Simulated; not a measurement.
# Geometry relaxation, with input and output: ZnSe

System: ZnSe (F-43m, 2 atoms in the cell).
Method: DFT LDA, scalar-relativistic, plane waves, PAW, no spin polarisation.

The structure derives from an entry of the Crystallography Open Database. It belongs to a series of runs on one base structure; here: relaxed again at 40 GPa on a finer mesh. Figures and captions count atoms from 1; the log counts them from 0 in places.

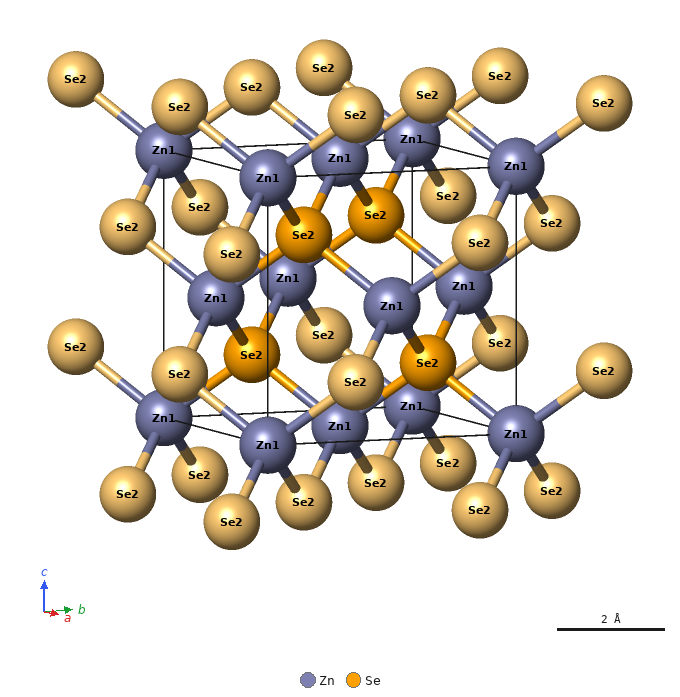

Fig. 1: The starting structure (ball-and-stick view of the cell 4 times as large as that of the calculation, set on its symmetry axes, seen slightly off an axis; neighbours outside the cell are drawn fainter; atoms are numbered from 1 in the order of the input).

**The input**
```yaml
crystal:
  lattice:
    - [0.0, 2.5276046162, 2.5276046162]
    - [2.5276046162, 0.0, 2.5276046162]
    - [2.5276046162, 2.5276046162, 0.0]
  atoms:
    - { symbol: Zn, position: [0.0, 0.0, 0.0] }
    - { symbol: Se, position: [0.75, 0.75, 0.75] }
basis:
  ecutwfc: 420
kpoints:
  mp_grid: { grid: [10, 10, 10] }
hamiltonian:
  xc: lda
scf:
  occupations: { method: fixed }
output:
  forces: true
  stress: true
  eigenvalues: true
relax:
  adjacent_minimum: "off"
  f_tol: 0.001
  max_steps: 60
  cell: { stress_tol: 0.02, p_target: 40.0 }
```

Run on 1 thread of Intel Xeon (Granite Rapids), 192 GiB of memory available, shared host.

Launch command:
```bash
dft run input.yaml --threads 1 --pin off --max-ram 3072MiB --backend cpu --events-out ev --progress --plain --runs-dir out
```

**What the program printed**
```
Engine: dft, x86_64-unknown-linux-gnu
Pseudopotentials: kind: paw
Pseudopotential: Zn, paw, valence charge 12, recommended cutoff 420 eV (normal), Zn.paw
Pseudopotential: Se, paw, valence charge 16, recommended cutoff 420 eV (normal), Se.paw
Functional definition: SPW92
  exchange = slater_x
  correlation = pw_c
Crystal: 2 atoms, lattice volume = 32.297 Å³
Basis set: ecut = 420 eV, 609 PW (Γ)
Bands: 18, of which v1, the nominal top of the filled ones, is band 14 counted from 1 (13 counted from 0)
Symmetry: 24 space group operations
Space group: F-43m (ITA 216), of the structure as read, at distance tolerance 3.2e-5 Å
k-points: 47 of 1000 (time reversal used)
Non-local potential: Zn, projectors of the file, l = 0: 2, l = 1: 2, l = 2: 3, l = 3: 1
Non-local potential: Se, projectors of the file, l = 0: 2, l = 1: 2, l = 2: 3, l = 3: 1
PAW form: soft (Blöchl's): semilocal exchange-correlation on the pseudo side does not see the compensation charge
PAW frozen core: Zn, regenerated for the run's functional, and the local potential with it (the file was generated under x = pbe(κ = 0.804, μ = 0.2195149727645171), c = pbe(β = 0.06672455060314922))
PAW frozen core: Se, regenerated for the run's functional, and the local potential with it (the file was generated under x = pbe(κ = 0.804, μ = 0.2195149727645171), c = pbe(β = 0.06672455060314922))
PAW one-centre angular grid: Zn, 590 points (default); XC on 64 Gauss nodes
PAW one-centre angular grid: Se, 590 points (default); XC on 64 Gauss nodes
Initial density: superposition of atomic densities (neutral atoms: chi_scale 0, normalization atom), corrected by the library's trained network
Initial wavefunctions: pseudopotential atomic-orbital guess
Functional: x = slater, c = lda
SCF iter   1: F=—  HF=-8629.815498 eV  |F-HF|=—  |Δ(HF+E_count)|=         —  Δρ=5.37e-3  dr2=3.30e-3  ethr=1.77e-3  ⟨swp⟩=4.4  Hψ=3951  notcnv=0  defer=80
preconditioner: auto → none  [insulator: Δε(μ)=1.860 eV  Ē_g=13.936 eV  n_scr=14 (ndim 8)  ℏωp=27.7 eV  f_vac=0.027  ε∞_Penn≈5.0]
SCF iter   2: F=—  HF=-8629.814403 eV  |F-HF|=—  |Δ(HF+E_count)|=   1.10e-3  Δρ=2.24e-3  dr2=9.89e-4  ethr=1.18e-5  ⟨swp⟩=2.0  Hψ=1700  notcnv=0  defer=88
SCF iter   3: F=—  HF=-8629.814092 eV  |F-HF|=—  |Δ(HF+E_count)|=   3.10e-4  Δρ=1.63e-3  dr2=3.16e-4  ethr=3.53e-6  ⟨swp⟩=2.1  Hψ=1325  notcnv=0  defer=88
SCF iter   4: F=—  HF=-8629.814008 eV  |F-HF|=—  |Δ(HF+E_count)|=   8.40e-5  Δρ=3.89e-4  dr2=1.71e-5  ethr=1.13e-6  ⟨swp⟩=2.0  Hψ=1243  notcnv=0  defer=76
SCF iter   5: F=—  HF=-8629.814007 eV  |F-HF|=—  |Δ(HF+E_count)|=   1.46e-6  Δρ=4.73e-5  dr2=2.43e-7  ethr=6.12e-8  ⟨swp⟩=2.2  Hψ=1102  notcnv=0
SCF iter   6: F=-8629.814007 eV  HF=-8629.814007 eV  |F-HF|=3.86e-9  |Δ(HF+E_count)|=   8.59e-9  Δρ=3.35e-6  dr2=1.45e-9  ethr=3.57e-10  ⟨swp⟩=6.3  Hψ=4155  notcnv=0
SCF 1 converged in 6 iterations: F = -8629.814007 eV  dr2 = 1.45e-9
  greatest PAW one-centre occupation: 1.000 electrons in one spin orbital (limit 2), on the Se atom at site 1 (counted from 0), in its partial waves of l = 2
relax step   1: F+E_penalty+E_count = -8629.81400678 eV  Δ(F+E_penalty+E_count) = +0.000e0 eV  max|allowed force component| = 1.388e-16 eV/Å  Δτ_max = 0.0000 Å  P = +39.989 GPa  Ω = 32.297 Å³  (6 SCF iters, dr2 threshold 1.00e-7 eV, accepted)
Initial density: handed on by an earlier stage of this run
Initial wavefunctions: pseudopotential atomic-orbital guess (no wavefunctions were taken with the density)
iter 1 solved again at ethr=4.15e-8 eV; its pass at ethr=3.10e-3 eV (dr2=1.16e-5 eV) is discarded
SCF iter   1: F=—  HF=-8629.814009 eV  |F-HF|=—  |Δ(HF+E_count)|=         —  Δρ=3.24e-6  dr2=1.51e-9  ethr=4.15e-8  ⟨swp⟩=2.8  Hψ=6035  notcnv=0  defer=78
eigensolver tolerance schedule: the retry pair's looser diagonalisation over-reported the residual by 7667.35 of it (diagonalisation noise at 0.11 of the residual, at the tolerance the schedule requests for it); recorded, not acted on — ethr = c·dr2/N_el stays at c = 1.0e-1
preconditioner: auto → none  [insulator: Δε(μ)=1.865 eV  Ē_g=13.962 eV  n_scr=14 (ndim 8)  ℏωp=27.7 eV  f_vac=0.027  ε∞_Penn≈4.9]
SCF iter   2: F=—  HF=-8629.814007 eV  |F-HF|=—  |Δ(HF+E_count)|=   1.78e-6  Δρ=1.68e-6  dr2=5.29e-10  ethr=5.41e-12  ⟨swp⟩=3.0  Hψ=2017  notcnv=0  defer=71
SCF iter   3: F=—  HF=-8629.814007 eV  |F-HF|=—  |Δ(HF+E_count)|=  2.36e-11  Δρ=9.39e-7  dr2=9.91e-11  ethr=1.89e-12  ⟨swp⟩=2.0  Hψ=1236  notcnv=0  defer=71
SCF iter   4: F=—  HF=-8629.814007 eV  |F-HF|=—  |Δ(HF+E_count)|=  7.28e-12  Δρ=4.71e-7  dr2=3.54e-11  ethr=1.00e-12  ⟨swp⟩=2.0  Hψ=1142  notcnv=0  defer=71
SCF iter   5: F=-8629.814007 eV  HF=-8629.814007 eV  |F-HF|=1.82e-12  |Δ(HF+E_count)|=  1.27e-11  Δρ=8.36e-8  dr2=7.67e-13  ethr=1.00e-12  ⟨swp⟩=6.9  Hψ=5032  notcnv=0
SCF 2 converged in 5 iterations: F = -8629.814007 eV  dr2 = 7.67e-13
relax step   2: F+E_penalty+E_count = -8629.81400678 eV  Δ(F+E_penalty+E_count) = -2.106e-9 eV  max|allowed force component| = 1.133e-16 eV/Å  Δτ_max = 0.0000 Å  P = +39.989 GPa  Ω = 32.297 Å³  stress off target by 1.09e-2 GPa  SCF on the basis re-selected at this cell (its energy is not comparable with the rows above)  (5 SCF iters)
```

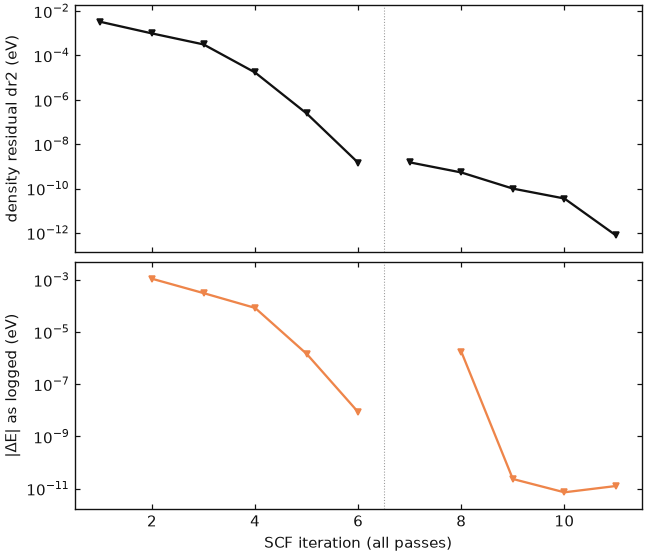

Fig. 2: Convergence of the self-consistent field: density residual dr2 and size of the energy change against the SCF iteration. The dotted lines part the SCF passes of the relaxation: geometry steps, rejected trials and re-solves on a re-selected basis. The passes take 6 and 5 iterations.

```
basis re-selected at this cell: Δ(F+E_penalty+E_count) = -2.106e-9 eV, ΔP = +0.000 GPa vs the last step (what re-selecting the basis moved, of the pressure what is left beyond the Pulay correction that the steps carried, after the strain that the cell walked since its last selection, with what the two solves' SCF thresholds leave and, on support functions, any second-order correction that the steps lacked; it is no measure of the basis error at this ecutwfc). This SCF's stress stands 1.09e-2 GPa from its target on what of the cell is left free (relax.cell.stress_tol is 2.00e-2 GPa) and its largest allowed force component is 1.13e-16 eV/Å (relax.f_tol is 1.00e-3 eV/Å): within both
SCF converged after 5 iterations
Free energy (F): -8629.814007 eV
Harris-Foulkes:  -8629.814007 eV  (|F-HF|=1.82e-12)
Internal energy: -8629.814007 eV  (E = F + TS)
E sigma→0 (E₀):  -8629.814007 eV
Fermi energy:    12.170809 eV
--- Per-component energies (eV) ---
  E_band       = -273.014584
  E_kinetic    = 261.777506
  E_local      = -3867.346685  (includes V_loc(G=0)·N_el)
  E_nonlocal   = 24.786755
  E_hartree    = 1821.774711
  E_xc         = -245.537985
  E_vxc        = -160.082023  (∫ρ·V_xc dr)
  E_paw        = -3578.482563  (= ΣΔE_a)
  E_vpaw       = -175.698630  (= ΣTr[D̂ρ^β])
  E_aug_tail   = -0.000922  (compensation charges beyond the density's cutoff)
  E_ewald      = -3050.559326
  E_core_change = 3.774504  (= ΣΔE_core)
  E_smearing   = -0.000000  (= −TS)
  E_closure    = 0.000000  (closes the sum)
  Σ components = -8629.814007   (vs F -8629.814007, Δ=0.00e0)
--- Forces (eV/Å), atoms counted from 1 ---
  atom   1  Zn    -0.00000000    -0.00000000    -0.00000000
  atom   2  Se     0.00000000    -0.00000000    -0.00000000
  max |Σ_I F_I| component: 1.06e-16 eV/Å
--- Stress (GPa, compression-positive) ---
       39.989051       0.000000      -0.000000
       -0.000000      39.989051       0.000000
       -0.000000       0.000000      39.989051
  P = ⅓ Tr σ = 39.9891 GPa (399.891 kbar)
--- Band table (eV; the first three rows and the last of 47) ---
  k-point 0: bands = ["-35.8769", "-35.8769", "-35.8769", "-35.8622", "-35.8622", "-4.0228", "3.6073", "3.6073", "3.6073", "4.3488", "4.3488", "12.1708", "12.1708", "12.1708", "14.7349", "17.5870", "17.5870", "17.5870"]
  k-point 1: bands = ["-35.8769", "-35.8769", "-35.8769", "-35.8622", "-35.8622", "-3.9075", "3.5912", "3.6277", "3.6277", "4.3455", "4.3455", "10.9652", "11.9784", "11.9784", "15.4122", "17.7737", "17.8632", "17.8632"]
  k-point 2: bands = ["-35.8769", "-35.8766", "-35.8766", "-35.8622", "-35.8622", "-3.5830", "3.5656", "3.6777", "3.6777", "4.3424", "4.3424", "8.9842", "11.5441", "11.5441", "15.6150", "18.3621", "18.3621", "18.9055"]
  k-point 46: bands = ["-35.8771", "-35.8761", "-35.8751", "-35.8624", "-35.8615", "-1.9552", "3.6231", "4.0409", "4.1510", "4.3282", "5.0029", "5.4917", "7.5085", "7.7484", "16.7994", "18.0262", "20.4045", "20.7904"]
--- Relaxed structure (1 steps of the walk, 1 accepted, 1 SCFs on fresh bases) ---
  F+E_penalty+E_count = -8629.81400678 eV   max|allowed force component| = 1.133e-16 eV/Å   (the final SCF, on the basis selected at the relaxed cell)
  cell:  # Å, volume = 32.2966 Å³
    - [0.0, 2.5276046162, 2.5276046162]
    - [2.5276046162, 0.0, 2.5276046162]
    - [2.5276046162, 2.5276046162, 0.0]
  atoms:
    - { symbol: Zn, position: [0.0, 0.0, 0.0] }
    - { symbol: Se, position: [0.75, 0.75, 0.75] }
```

**Trajectory as extended XYZ (Å, eV, eV/Å), 2 frames, from step=1 to step=2**
```
2
Lattice="0.0000 2.5276 2.5276 2.5276 0.0000 2.5276 2.5276 2.5276 0.0000" Properties=species:S:1:pos:R:3:forces:R:3 step=1 energy=-8629.81401 pressure_GPa=39.99
Zn    0.0000    0.0000    0.0000    0.0000   0.0000   0.0000
Se    3.7914    3.7914    3.7914    0.0000   0.0000   0.0000
2
Lattice="0.0000 2.5276 2.5276 2.5276 0.0000 2.5276 2.5276 2.5276 0.0000" Properties=species:S:1:pos:R:3:forces:R:3 step=2 energy=-8629.81401 pressure_GPa=39.99
Zn    0.0000    0.0000    0.0000    0.0000   0.0000   0.0000
Se    3.7914    3.7914    3.7914    0.0000   0.0000   0.0000
```

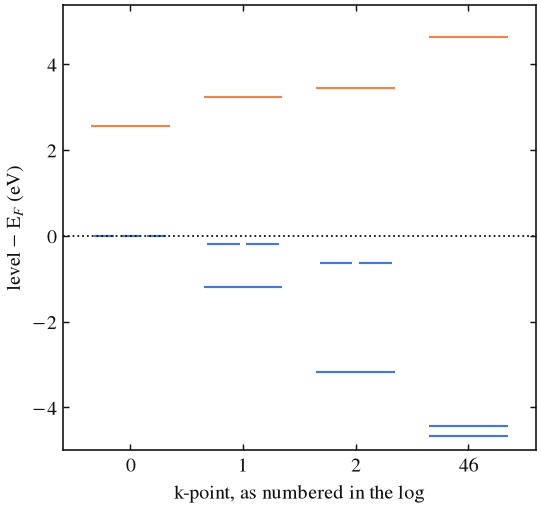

Fig. 3: Kohn–Sham levels near the Fermi level (dotted) at the few k-points that the log prints; levels within 0.02 eV of each other stand side by side. Among these points the highest filled and lowest empty levels are 2.56 eV apart; the gap on the full mesh, 1.87 eV, has an edge at a point that isn't printed.

**Key numbers**

- outcome: converged
- space group (tolerance 0.01 Å): F-43m (216)
- electrons treated: 28
- free energy: −8629.8140 eV
- Fermi energy: 12.171 eV
- gap on the k-point mesh: 1.87 eV
- pressure: 39.99 GPa
- final volume: 32.30 Å³
- largest force (length of the vector) at the end: under 0.001 eV/Å
- final cell: a = 3.575 Å, b = 3.575 Å, c = 3.575 Å, α = 60.00°, β = 60.00°, γ = 60.00°
- wall time: 2.9 s
- peak memory: 0.36 GiB

The cell was relaxed to the target pressure of the input; what is minimised is then the enthalpy E + pV.
